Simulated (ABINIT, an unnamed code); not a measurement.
# One crystal, two programs: phonons of GaP

GaP, cubic, space group F4̄3m (No. 216). All runs use LDA. The cells differ a little: a = 5.392 Å (ABINIT) and a = 5.387 Å (unnamed code).

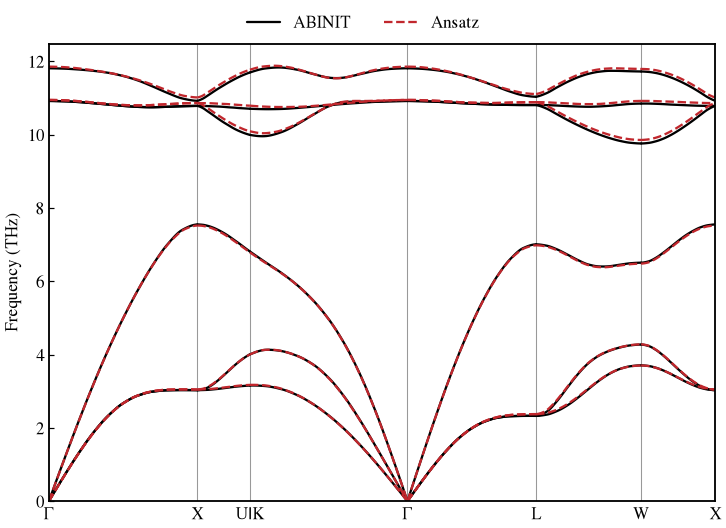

At the labelled points that lie on all the meshes, no frequency differs by more than 0.10 THz, or 0.8 % of the highest one. Besides the program, at least the pseudopotentials, the cutoffs and the k-point meshes differ between the runs.

Unless a measurement is named, the values are calculated.

Measured cost of this study's runs, whether or not they are used above (LDA, GaP, 2 atoms), on shared hosts:

| program | run | k-mesh | cutoff | q-mesh | hardware | wall time |
| --- | --- | --- | --- | --- | --- | --- |
| unnamed code | DFPT phonons | 12×12×12 | 1088.5 eV | 4×4×4 | 8 threads of Intel Xeon at 2.70GHz | 7.8 min |

Each time is that of one step. Some steps read the files of earlier runs, which need not all be listed here.
